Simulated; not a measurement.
# Refractive index and extinction of KTaO₃

KTaO₃ (space group Pm3̄m, No. 221), a = 3.988 Å. The program computed the response with PBE and spin–orbit coupling, from independent transitions between the bands, on a mesh of 6 × 6 × 6 k-points, with Gaussian lines of 0.17 eV full width. The curves follow from the dielectric function.

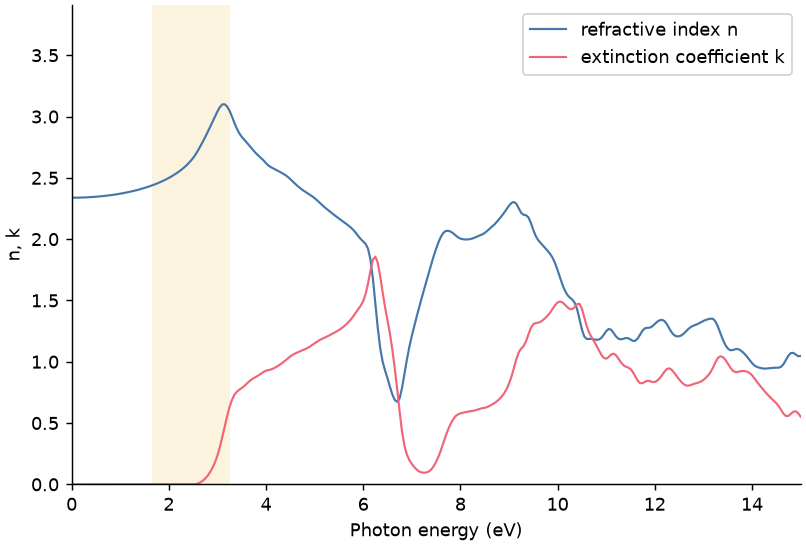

Far below the gap n is 2.34, and at 2 eV it has grown to 2.50. The smallest vertical gap on the mesh is 2.63 eV. n is largest at 3.1 eV, with 3.10. k, which sets how fast the wave dies away, is largest at 6.2 eV (1.86). Visible light is shaded.

Small bumps, above all near the onset, can be left over from the k-mesh. Excitons are missing, so measured absorption is stronger near its onset. Local fields are left out too. The smallest gap of all, 2.08 eV on the mesh, is indirect; the weak absorption that sets in there needs phonons and is missing here. PBE as a rule gives too small gaps, so direct absorption probably starts at a higher energy in the real crystal.

Measured cost: 46 s on 4 threads of Intel Xeon Platinum 8488C (Sapphire Rapids), shared host (SCF and optical response, PBE, spin-orbit, KTaO3, 5 atoms, k-mesh 6×6×6, cutoff 420 eV, dense mesh 6×6×6).
